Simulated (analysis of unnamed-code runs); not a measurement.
# Charge states of V_Cl in LiCl

A Cl vacancy (V_Cl) in LiCl (Fm3̄m), in a supercell of 64 atoms. The total energies were computed with PBEsol. Zero on the horizontal axis is the valence edge.

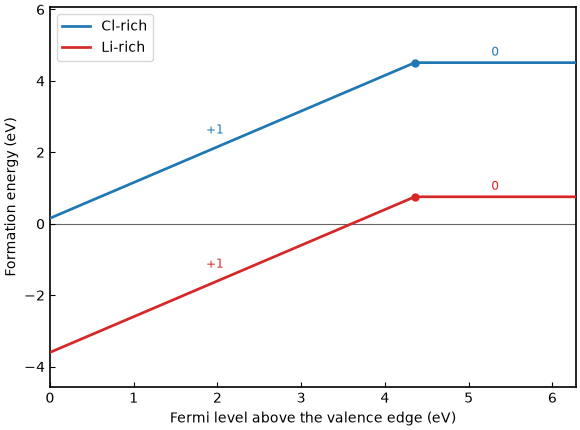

As the Fermi level rises through the gap, the lowest state goes +1 → 0. The transition level is ε(+1/0) = 4.36 eV above the valence edge. Going from Cl-rich to Li-rich conditions lowers all formation energies by 3.76 eV and leaves the transition levels where they are. Under Li-rich conditions the energy falls below zero for some positions of the Fermi level, where the crystal would take up the defect by itself. Each limit is set by that element alone; where another compound of these elements is stable, the true range is narrower. Charge states from +1 to 0 were run. The gap of 6.28 eV is that of PBEsol, which is as a rule too small; with a hybrid functional levels can move by an eV or more too.

Measured cost of this study's runs, whether or not they are used above, on shared hosts:

| program | run | level | formula | atoms | charge | k-mesh | cutoff | hardware | wall time |
| --- | --- | --- | --- | --- | --- | --- | --- | --- | --- |
| unnamed code | relaxation of atoms | PBEsol | LiCl | 64 | 0 | 1×1×1 | 420 eV | 16 threads of Arm Neoverse V2 | 7 s |
| unnamed code | relaxation of atoms | PBEsol | Li32Cl31 | 63 | +1 | 1×1×1 | 420 eV | 4 threads of Arm Neoverse V2 | 12 s |
| unnamed code | SCF | PBEsol | LiCl | 64 | 0 | 1×1×1 | 420 eV | 4 threads of Arm Neoverse V2 | 13 s |
| unnamed code | relaxation of atoms | PBEsol, spin-polarised | Li32Cl31 | 63 | 0 | 1×1×1 | 420 eV | 4 threads of Arm Neoverse V2 | 22 s |
| unnamed code | SCF | PBEsol | LiCl | 64 | 0 | 2×2×2 | 420 eV | 4 threads of Arm Neoverse V2 | 34 s |
